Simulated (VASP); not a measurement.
# Density of states of YSb

YSb, cubic, space group Fm3̄m (No. 225); a = 6.189 Å. Computed with SCAN in VASP (11 × 11 × 11 k-points). The cell was relaxed with SCAN. Zero is the Fermi level.

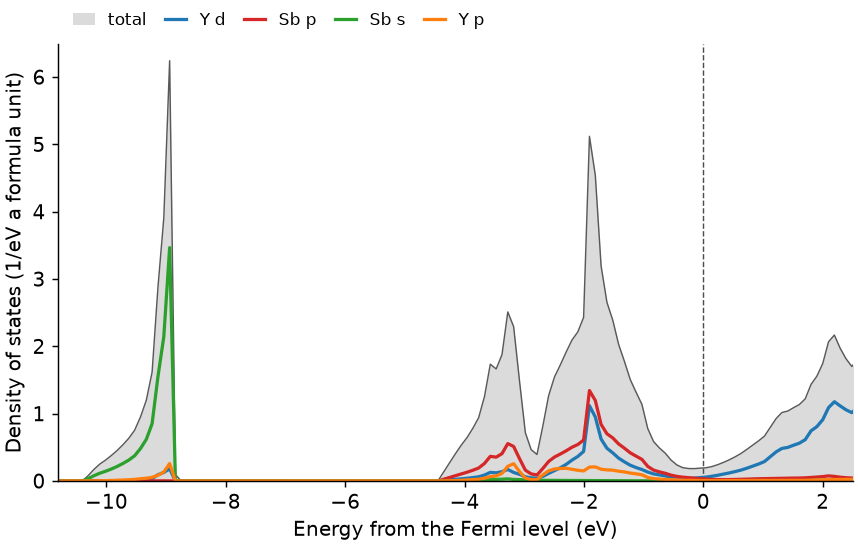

The density of states at the Fermi level is 0.20 per eV and formula unit. The Fermi level lies in a dip, since the 2 eV below it average 1.5. Free of electron–phonon enhancement, the electronic heat capacity that goes with it has γ = 0.47 mJ/(mol K²). The filled states reach without a break from zero down to about −4.3 eV and hold 6 electrons a formula unit. Below them, between −10.3 and −8.8 eV, lie states for 2 electrons: mostly Sb s (about 55 %). The run's other 8 electrons a formula unit lie deeper. The curves by orbital and the shares of the total count only what lies inside spheres round the atoms; the rest lies between them. No spin–orbit coupling is included, which for Sb changes the states noticeably.

Cost of the run (VASP, SCF and DOS, SCAN, YSb, 2 atoms, k-mesh 11×11×11, cutoff 400 eV): 2.6 min of wall time on 2 MPI ranks of AMD EPYC 7R43 (Zen 3), shared host.
